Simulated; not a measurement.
# Ga: response to strain

Aim: deform Ga (equal xx and yy strain of -3 %) and compute stress, forces and field gradients with LAPW, PAW and all-electron datasets made for the crystal.

Computed with an electronic-structure code (DFT PBE, scalar-relativistic, unless a step's input says otherwise).

### 1 The system as given

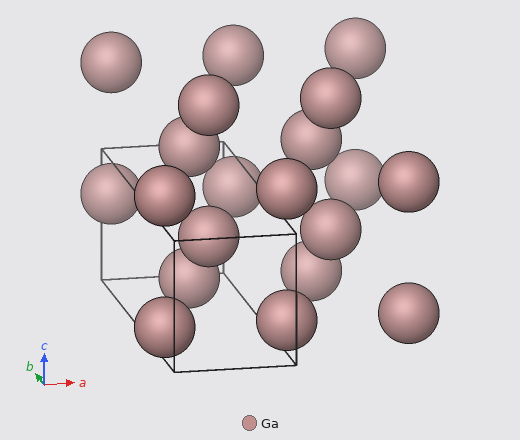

The starting structure, seen slightly off an axis (gallium pink). 2×1×2 cells are drawn. The cell drawn here is the conventional one.

Coordinates:

```xyz
2
Lattice="1.4500 -4.0650 0.0000 1.4500 4.0650 0.0000 0.0000 0.0000 3.1700" Properties=species:S:1:pos:R:3 pbc="T T T"
Ga    1.4500   -2.9837    0.7925
Ga    1.4500    2.9837    2.3775
```

Atoms are numbered in the order of the input: Ga1, Ga2.

### 2 The deformed structure

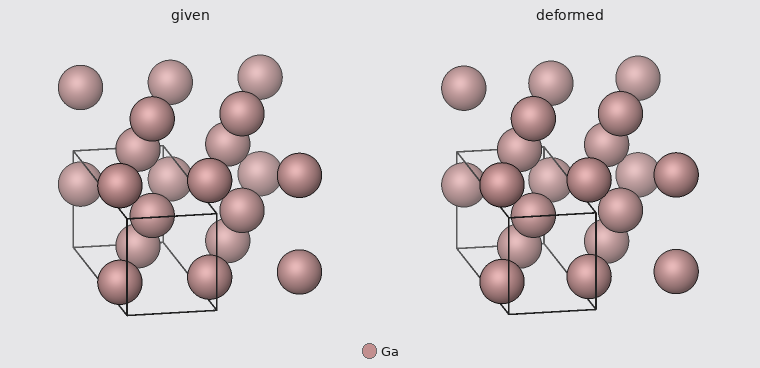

Given and deformed, at one scale.

Space group Cmcm before, Cmcm after.

### 3 Full-potential LAPW

input.yaml

```yaml
crystal:
  lattice:
    - [1.4065, -3.94305, 0.0]
    - [1.4065, 3.94305, 0.0]
    - [0.0, 0.0, 3.17]
  atoms:
    - { symbol: Ga, position: [0.867, 0.133, 0.25] }
    - { symbol: Ga, position: [0.133, 0.867, 0.75] }
kpoints:
  mp_grid: { grid: [12, 12, 10] }
  band_path:
    path:
      - [0.0, 0.0, 0.0]
      - [-0.5, 0.5, 0.0]
      - [-0.2818093587, 0.7181906413, 0.0]
      - [0.2818093587, 0.2818093587, 0.0]
      - [0.0, 0.0, 0.0]
      - [0.0, 0.0, 0.5]
      - [0.2818093587, 0.2818093587, 0.5]
      - [-0.2818093587, 0.7181906413, 0.5]
      - [-0.5, 0.5, 0.5]
    npoints: 5
scf:
  occupations: { method: fermi_dirac, width: 0.08 }
hamiltonian:
  xc: pbe
  pseudopotentials: { kind: all_electron, lapw: { basis_error: 0.001 } }
output:
  forces: true
  stress: true
  eigenvalues: true
```

Launch:

```console
> dft run input.yaml --threads 1 --pin off --max-ram 3072MiB --backend cpu --events-out ev --progress --plain --runs-dir out
```

The program printed (excerpt; [...] marks lines left out):

```text
LAPW: plane waves up to 8.423 Å⁻¹, error target 1.0e-3 eV per atom; small_component_spin mean_spin; Ga in spheres of 1.315 Å, 21 of its electrons in bands, Dirac shells []
[...]
Pseudopotentials: kind: all_electron
Pseudopotential: Ga, LAPW, valence charge 21, Koelling and Harmon's equation, gaussian nucleus
Functional definition: PBE
[...]
Crystal: 2 atoms, lattice volume = 35.161 Å³
Basis set: ecut = 270.29696200824065 eV, 349 PW (Γ), FFT grids on a1+a2, a2, a3, exchange–correlation at level 2
Bands: 26, of which v1, the nominal top of the filled ones, is band 21 counted from 1 (20 counted from 0)
Symmetry: 8 space group operations
Space group: Cmcm (ITA 63), of the structure as read, at distance tolerance 3.3e-5 Å
k-points: 258 of 1440
[...]
SCF iter   1: F=—  HF=-105799.673928 eV  |F-HF|=—  |Δ(HF+E_count)|=         —  Δρ=1.38e-2  dr2=4.13e-2  ethr=9.78e-5  ⟨swp⟩=3.0  Hψ=44852  notcnv=0
[...]
SCF iter   8: F=-105799.598607 eV  HF=-105799.598607 eV  |F-HF|=1.44e-9  |Δ(HF+E_count)|=   1.11e-8  Δρ=7.16e-6  dr2=1.77e-8  ethr=7.96e-10  ⟨swp⟩=2.4  Hψ=19057  notcnv=0
[...]
NSCF: frozen V_eff on 41 k-points
SCF converged after 8 iterations
Free energy (F): -105799.598607 eV
[...]
E sigma→0 (E₀):  -105799.590349 eV
Entropy (-TS):   -0.016517 eV (-8.258 meV/atom)
Fermi energy:    12.959298 eV
[...]
--- Forces (eV/Å), atoms counted from 1 ---
  atom   1  Ga     0.00000000     0.20916575     0.00000000
  atom   2  Ga     0.00000000    -0.20916575     0.00000000
[...]
--- Stress (GPa, compression-positive) ---
        2.942737       0.000000       0.000000
        0.000000       6.519236       0.000000
        0.000000       0.000000       6.555125
  P = ⅓ Tr σ = 5.3390 GPa (53.390 kbar)
--- Band table (eV; the first three rows and the last of 258) ---
  k-point 0: bands = ["-130.9656", "-130.9644", "-81.7094", "-81.7032", "-81.6955", "-81.6945", "-81.6888", "-81.6781", "-2.3638", "-2.3479", "-2.2620", "-2.2576", "-2.0090", "-1.9964", "-1.9593", "-1.9438", "-1.9286", "-1.7593", "1.1968", "10.6234", "11.6602", "15.3213", "19.1220", [...]
[...]
```

Run time: 50 s. Hardware: 1 thread of Intel Xeon Platinum 8375C at 2.90GHz (Ice Lake), shared host; peak memory 0.66 GiB.

Result: pressure 5.34 GPa; no gap; largest force 0.209 eV/Å.

### 4 Frozen-core PAW

input.yaml

```yaml
crystal:
  lattice:
    - [1.4065, -3.94305, 0.0]
    - [1.4065, 3.94305, 0.0]
    - [0.0, 0.0, 3.17]
  atoms:
    - { symbol: Ga, position: [0.867, 0.133, 0.25] }
    - { symbol: Ga, position: [0.133, 0.867, 0.75] }
kpoints:
  mp_grid: { grid: [12, 12, 10] }
scf:
  occupations: { method: fermi_dirac, width: 0.08 }
hamiltonian:
  xc: pbe
  pseudopotentials: { kind: paw }
output:
  forces: true
  stress: true
  eigenvalues: true
  efg: { contact_densities: true }
  write_density: true
  write_potential: true
  elf: true
  volumetric_format: npy
```

Launch:

```console
> dft run input.yaml --threads 1 --pin off --max-ram 3072MiB --backend cpu --events-out ev --progress --plain --runs-dir out
```

The program printed (excerpt; [...] marks lines left out):

```text
[...]
Pseudopotentials: kind: paw
Pseudopotential: Ga, paw, valence charge 13, recommended cutoff 420 eV (normal)
Functional definition: PBE
[...]
Crystal: 2 atoms, lattice volume = 35.161 Å³
Basis set: ecut = 420 eV, 683 PW (Γ), exchange–correlation on 60×60×48 points (8 copies of the dense FFT grid, shifted against one another)
Bands: 17, of which v1, the nominal top of the filled ones, is band 13 counted from 1 (12 counted from 0)
Symmetry: 8 space group operations
Space group: Cmcm (ITA 63), of the structure as read, at distance tolerance 3.3e-5 Å
k-points: 258 of 1440
[...]
SCF iter   1: F=—  HF=-7565.946353 eV  |F-HF|=—  |Δ(HF+E_count)|=         —  Δρ=1.03e-3  dr2=3.39e-4  ethr=1.77e-3  ⟨swp⟩=5.2  Hψ=19517  notcnv=0
[...]
  atom   1  Ga     0.00000000     0.20969098     0.00000000
  atom   2  Ga     0.00000000    -0.20969098     0.00000000
[...]
--- Stress (GPa, compression-positive) ---
        2.914582       0.000000       0.000000
        0.000000       6.492305       0.000000
        0.000000       0.000000       6.523257
  P = ⅓ Tr σ = 5.3100 GPa (53.100 kbar)
--- PAW observables at the nuclei: V_zz in 10²¹ V/m², potentials from the cell's mean, atoms counted from 1 ---
  atom   1  Ga V_zz =    -2.909566   η = 0.4386   by run symmetry: allowed
            electrostatic potential = -4134.079279 V   contact ρ = 187437.808390 e/Å³
  atom   2  Ga V_zz =    -2.909566   η = 0.4386   by run symmetry: allowed
            electrostatic potential = -4134.079279 V   contact ρ = 187437.808390 e/Å³
--- Band table (eV; the first three rows and the last of 258) ---
  k-point 0: bands = ["-4.5716", "-4.5555", "-4.4696", "-4.4647", "-4.2160", "-4.2042", "-4.1663", "-4.1516", "-4.1360", "-3.9671", "-1.0088", "8.4177", "9.4527", "13.1142", "16.9165", "19.3133", "20.2713"]
[...]
```

Run time: 11 s. Hardware: 1 thread of Intel Xeon Platinum 8375C at 2.90GHz (Ice Lake), shared host; peak memory 0.48 GiB.

Read from it: pressure 5.31 GPa; no gap; largest force 0.210 eV/Å; Vzz Ga1 -2.91 (η = 0.44) (10²¹ V/m²).

The fields are shown in the conventional cell of this run's space group, carried over from its grid by interpolation.

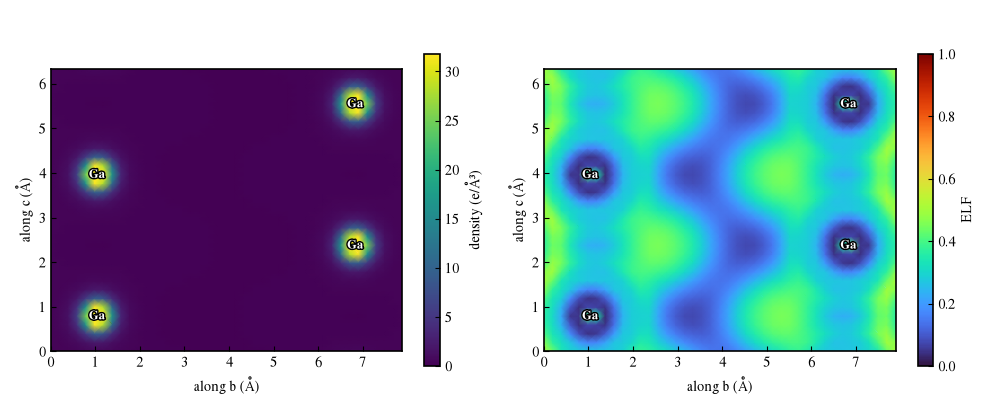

Density (left) and ELF (right) in a lattice plane of the grid's cell (edges 7.89 and 3.17 Å, at 0.000 of the third edge), which holds Ga. Only atoms in the plane are labelled; the density scale stops at 31.78 e/Å³. Both are smooth fields of the valence electrons: close to the nuclei they are not physical.

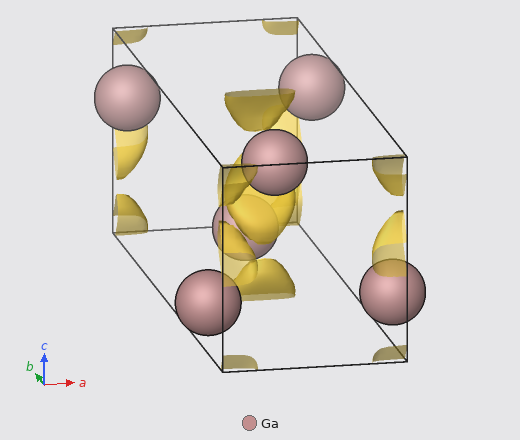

Surface of ELF = 0.45, drawn in one cell.

The highest ELF values outside the cores: 0.51 on the Ga–Ga line, 1.3 Å from Ga.

### 5 All-electron PAW on datasets made for the crystal

input.yaml: that of step 4 with these lines changed.

```diff
@@ -14,3 +14,3 @@
   xc: pbe
-  pseudopotentials: { kind: paw }
+  pseudopotentials: { kind: all_electron, datasets: crystal }
 output:
@@ -20,5 +20 @@
   efg: { contact_densities: true }
-  write_density: true
-  write_potential: true
-  elf: true
-  volumetric_format: npy
```

Launch:

```console
> dft run input.yaml --threads 1 --pin off --max-ram 3072MiB --backend cpu --events-out ev --progress --plain --runs-dir out
```

The program printed:

```text
hamiltonian.pseudopotentials.datasets: crystal makes datasets for this crystal and solves the spheres of its atoms anew in each pass: cutoff 260.0 eV, the density's 1040.0 eV; for an error of 0.50 meV an atom under PBE, 1.0 meV for the cell; an energy difference from a run of another recipe may be off by several times the error for the cell, under r2SCAN by more, where some 0.1 meV an atom stays at smaller errors; Ga in spheres of 1.312 Å, 13 of its electrons in bands
Engine: dft
Pseudopotentials: kind: all_electron
Pseudopotential: Ga, paw, valence charge 13, recommended cutoff 260 eV (normal), Koelling and Harmon's equation, gaussian nucleus
Functional definition: PBE
  parameter kappa = 0.804
  parameter beta = 0.06672455060314922
  exchange = pbe_x(kappa = kappa, mu = beta*pi^2/3)
  correlation = pbe_c(beta = beta)
Crystal: 2 atoms, lattice volume = 35.161 Å³
Basis set: ecut = 260 eV, 341 PW (Γ), exchange–correlation on 48×48×36 points (8 copies of the dense FFT grid, shifted against one another)
Bands: 17, of which v1, the nominal top of the filled ones, is band 13 counted from 1 (12 counted from 0)
Symmetry: 8 space group operations
Space group: Cmcm (ITA 63), of the structure as read, at distance tolerance 3.3e-5 Å
k-points: 258 of 1440
Non-local potential: Ga, projectors of the file, l = 0: 1, l = 1: 1, l = 2: 2
PAW form: soft (Blöchl's): semilocal exchange-correlation on the pseudo side does not see the compensation charge
PAW one-centre angular grid: Ga, 590 points (default); XC on its mesh's 1901 points in the sphere
Initial density: superposition of atomic densities (neutral atoms: chi_scale 0, normalization atom)
Initial wavefunctions: pseudopotential atomic-orbital guess
Functional: x = pbe(κ = 0.804, μ = 0.2195149727645171), c = pbe(β = 0.06672455060314922)
iter 1 solved again at ethr=6.66e-4 eV; its pass at ethr=1.00e-1 eV (dr2=1.73e-1 eV) is discarded
SCF iter   1: F=—  HF=-105799.602582 eV  |F-HF|=—  |Δ(HF+E_count)|=         —  Δρ=2.22e-2  dr2=1.66e-1  ethr=6.66e-4  ⟨swp⟩=3.6  Hψ=22478  notcnv=0
preconditioner: auto → Kerker (q_TF=auto, 2.594 Å⁻¹)  [metal: Δε(μ)=0.047 eV  Ē_g=16.953 eV  σ=0.080 eV  W_gap=0.15  n_scr=12 (ndim 8)  ℏωp=31.9 eV  f_vac=0.000  D(μ)=0.77/eV (n_scr^D=4)]
SCF iter   2: F=—  HF=-105799.599194 eV  |F-HF|=—  |Δ(HF+E_count)|=   3.39e-3  Δρ=1.45e-2  dr2=7.14e-2  ethr=6.38e-4  ⟨swp⟩=2.0  Hψ=7874  notcnv=0  defer=1
SCF iter   3: F=—  HF=-105799.601472 eV  |F-HF|=—  |Δ(HF+E_count)|=   2.28e-3  Δρ=4.96e-3  dr2=8.71e-3  ethr=2.74e-4  ⟨swp⟩=2.0  Hψ=10216  notcnv=0  defer=4
SCF iter   4: F=—  HF=-105799.598193 eV  |F-HF|=—  |Δ(HF+E_count)|=   3.28e-3  Δρ=2.34e-3  dr2=1.93e-3  ethr=3.35e-5  ⟨swp⟩=3.0  Hψ=9424  notcnv=0
iter 5 solved again at ethr=4.91e-7 eV; its pass at ethr=7.44e-6 eV (dr2=1.28e-4 eV) is discarded
SCF iter   5: F=—  HF=-105799.599057 eV  |F-HF|=—  |Δ(HF+E_count)|=   8.64e-4  Δρ=5.93e-4  dr2=1.26e-4  ethr=4.91e-7  ⟨swp⟩=2.0  Hψ=17259  notcnv=0  defer=3
SCF iter   6: F=—  HF=-105799.599058 eV  |F-HF|=—  |Δ(HF+E_count)|=   1.18e-6  Δρ=2.06e-4  dr2=1.67e-5  ethr=4.84e-7  ⟨swp⟩=2.1  Hψ=7849  notcnv=0  defer=2
SCF iter   7: F=—  HF=-105799.599056 eV  |F-HF|=—  |Δ(HF+E_count)|=   2.05e-6  Δρ=3.98e-5  dr2=6.23e-7  ethr=6.41e-8  ⟨swp⟩=3.0  Hψ=10434  notcnv=0
SCF iter   8: F=-105799.599056 eV  HF=-105799.599056 eV  |F-HF|=1.50e-8  |Δ(HF+E_count)|=   1.14e-7  Δρ=8.55e-6  dr2=3.59e-8  ethr=2.39e-9  ⟨swp⟩=2.2  Hψ=7893  notcnv=0
37 of the run's printed levels, from 17.26 eV on, may lie off, as they stand: their residual norms reach 0.015 eV (residual_norms_ev in the JSON report holds each one's)
SCF 1 converged in 8 iterations: F = -105799.599056 eV  dr2 = 3.59e-8
  Residual-converged pass: ⟨swp⟩=3.6  Hψ=11350  notcnv=0  max |occ|·‖R‖ = 5.2e-6 eV (tolerance 5.3e-6 eV)  dr2=3.51e-8  dr2_onsite=2.29e-8  max |Δocc| = 9.3e-9
SCF converged after 8 iterations
Free energy (F): -105799.599056 eV
Harris-Foulkes:  -105799.599056 eV  (|F-HF|=1.50e-8)
Internal energy: -105799.582538 eV  (E = F + TS)
E sigma→0 (E₀):  -105799.590797 eV
Entropy (-TS):   -0.016518 eV (-8.259 meV/atom)
Past the cutoff: the bands carry plane waves up to 1.75 times it, of which those up to 1.5 times it add -0.000293 eV an atom, each by itself; the spheres take 0.000443 eV an atom off the energy for waves past 1.75 times it
By the cutoff:   a pressure is off by up to 0.009 GPa (1.2 times the spheres' own share and the shells' term, over an atom's volume, and 0.004 GPa: a bound that held against runs at twice the plane waves)
Past the cutoffs: a stress includes 0.0024 GPa for waves and charges beyond them, in addition to the slope of what the spheres take
In the spheres:  the bands' charges fall short by 1.5e-6 e at most (sound up to 1e-3)
Fermi energy:    12.959359 eV
--- Per-component energies (eV) ---
  The terms above E_closure are by the made datasets' own strengths, without shells solved beside the bands.
--- Forces (eV/Å), atoms counted from 1 ---
  atom   1  Ga     0.00000000     0.20918188     0.00000000
  atom   2  Ga     0.00000000    -0.20918188     0.00000000
  max |Σ_I F_I| component: 0.00e0 eV/Å
--- Stress (GPa, compression-positive) ---
        2.939448       0.000000       0.000000
        0.000000       6.519082       0.000000
        0.000000       0.000000       6.553799
  P = ⅓ Tr σ = 5.3374 GPa (53.374 kbar)
--- PAW observables at the nuclei: V_zz in 10²¹ V/m², potentials from the cell's mean, atoms counted from 1 ---
  atom   1  Ga V_zz =    -2.924187   η = 0.4365   by run symmetry: allowed
            electrostatic potential = -4134.057955 V   contact ρ = 187507.514716 e/Å³
  atom   2  Ga V_zz =    -2.924187   η = 0.4365   by run symmetry: allowed
            electrostatic potential = -4134.057955 V   contact ρ = 187507.514716 e/Å³
--- Band table (eV; the first three rows and the last of 258) ---
  k-point 0: bands = ["-2.3634", "-2.3478", "-2.2617", "-2.2577", "-2.0092", "-1.9957", "-1.9595", "-1.9432", "-1.9285", "-1.7593", "1.1969", "10.6233", "11.6602", "15.3214", "19.1221", "21.5243", "22.4819"]
  k-point 1: bands = ["-2.3577", "-2.3428", "-2.2612", "-2.2383", "-2.0304", "-2.0262", "-1.9319", "-1.9301", "-1.9250", "-1.7780", "1.3494", "10.8043", "11.5597", "14.0767", "20.8601", "21.6666", "22.6114"]
  k-point 2: bands = ["-2.3700", "-2.2876", "-2.2632", "-2.1957", "-2.0675", "-2.0670", "-1.9389", "-1.8981", "-1.8965", "-1.8268", "1.8098", "10.5435", "11.3401", "13.1659", "20.8529", "21.0319", "22.0820"]
  k-point 257: bands = ["-2.2816", "-2.2816", "-2.2124", "-2.2124", "-2.0331", "-2.0331", "-1.9508", "-1.9508", "-1.9322", "-1.9322", "7.0790", "7.0790", "8.3335", "8.3335", "23.1923", "23.1923", "25.2166"]
  guard bands above this table: 0 of the run's 17 bands, where the rule asks 2: the bands that hold charge and the lowest empty level above them stay in the table. A level can be missing at the table's top as with no guard band: raise scf.n_extra_bands
```

Run time: 69 s. Hardware: 1 thread of Intel Xeon Platinum 8375C at 2.90GHz (Ice Lake), shared host; peak memory 0.63 GiB.

Result: pressure 5.34 GPa; largest force 0.209 eV/Å; Vzz Ga1 -2.92 (η = 0.44) (10²¹ V/m²).

### 6 Stress and forces compared

Stress (GPa, compression positive):

```csv
method,xx,yy,zz,yz,xz,xy
LAPW,2.94,6.52,6.56,0.00,0.00,0.00
PAW,2.91,6.49,6.52,0.00,0.00,0.00
crystal datasets,2.94,6.52,6.55,0.00,0.00,0.00
```

Forces (eV/Å):

```csv
atom,LAPW x,LAPW y,LAPW z,PAW x,PAW y,PAW z,crystal datasets x,crystal datasets y,crystal datasets z
Ga1,0.000,0.209,0.000,0.000,0.210,0.000,0.000,0.209,0.000
Ga2,0.000,-0.209,0.000,0.000,-0.210,0.000,0.000,-0.209,0.000
```

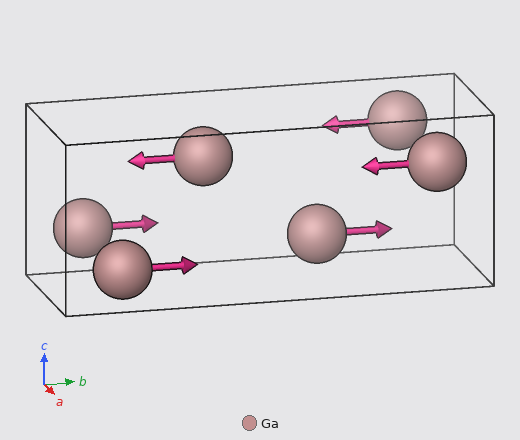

Forces of the LAPW run as arrows; the longest is 0.209 eV/Å.

```
          method  pressure (GPa)  largest force (eV/Å)  Vzz Ga1 (10²¹ V/m²)  SCF cycles, all passes
            LAPW            5.34                 0.209                    –                       8
             PAW            5.31                 0.210                -2.91                       7
crystal datasets            5.34                 0.209                -2.92                       8
```

### 7 Summary of results

| quantity | value |
| --- | --- |
| pressure | LAPW 5.34, PAW 5.31, crystal datasets 5.34 GPa |
| largest shear or deviatoric stress (LAPW) | 2.40 GPa |

The largest part of the stress beyond the pressure is 2.40 GPa in size, in the xx component; the atoms are carried along and not relaxed. No run of the undeformed cell stands beside it, so the pressure holds what the given cell had before the change. PAW: stress within 0.03 GPa of LAPW, forces within 1 meV/Å. Crystal datasets: stress within 0.01 GPa of LAPW, forces within 1 meV/Å.
